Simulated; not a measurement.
# Neighbours in LaTe, shell by shell

LaTe (space group Fm3̄m, No. 225), with a = 6.392 Å. The picture shows the structure after relaxing cell and atoms with PBEsol.

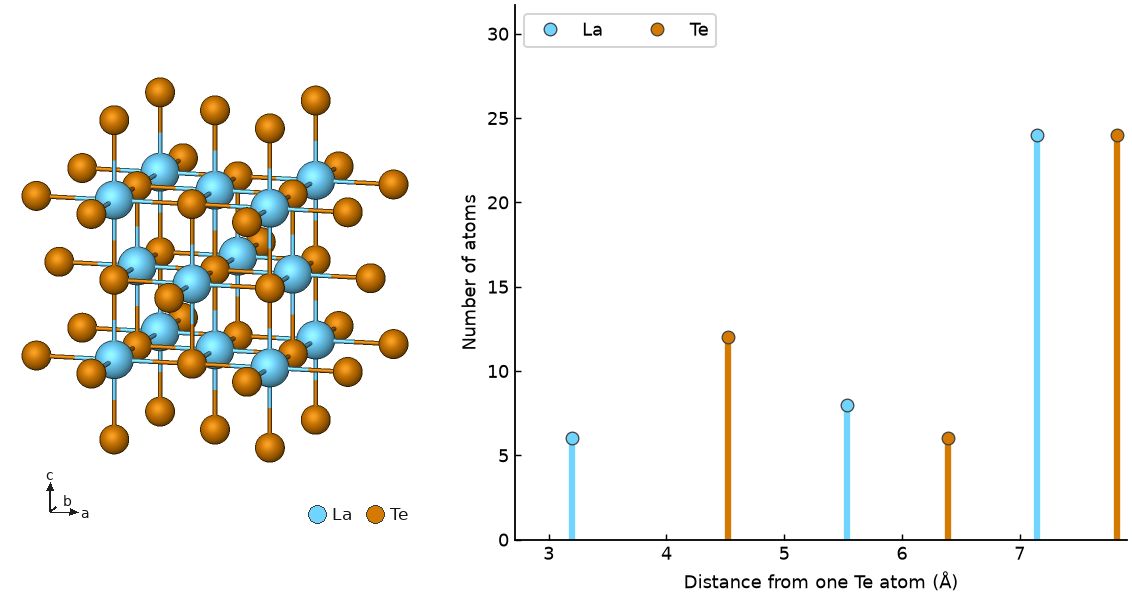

Counting outward from one Te, the atoms come in shells: 6 La at 3.20 Å, 12 Te at 4.52 Å, 8 La at 5.54 Å and 6 Te at 6.39 Å. A pair distribution function has its peaks at these distances, each broadened by the atoms' motion. The nearest other Te atoms lie 4.52 Å away, 1.41 times as far as the first shell.

| distance (Å) | element | atoms |
| --- | --- | --- |
| 3.196 | La | 6 |
| 4.520 | Te | 12 |
| 5.535 | La | 8 |
| 6.392 | Te | 6 |
| 7.146 | La | 24 |
| 7.828 | Te | 24 |

The run says nothing on whether this crystal structure is the stable one.

Cost of the run (cell relaxation, PBEsol, LaTe, 2 atoms, k-mesh 10×10×10, cutoff 420 eV): 4 s of wall time on 4 threads of Arm Neoverse V2, shared host.
